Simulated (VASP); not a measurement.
# Atoms in SmS

SmS in the cubic space group Fm3̄m, a = 5.807 Å. This is the relaxed structure, by LDA+U in VASP.

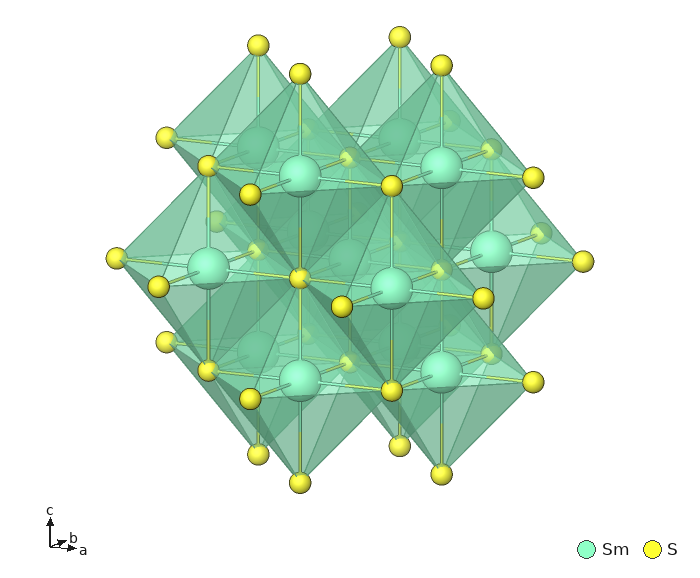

The Sm atoms sit inside the shaded polyhedra. Thin lines mark the conventional cell. Atoms beyond the cell are drawn where they complete the neighbours of those inside.

Each Sm has six S neighbours, 2.90 Å away, at the corners of a regular octahedron. The SmS₆ octahedra share edges and corners with one another. Each S is bound to six Sm. The bonds link all atoms into one three-dimensional net.

The conventional cell holds 4 formula units in 195.9 Å³, which makes a density of 6.19 g/cm³.

Measured cost: 63 s on 4 MPI ranks of Intel Xeon 6975P-C (Granite Rapids), shared host (VASP, cell relaxation, LDA+U, spin-polarised, SmS, 2 atoms, k-mesh 10×10×10, cutoff 450 eV).
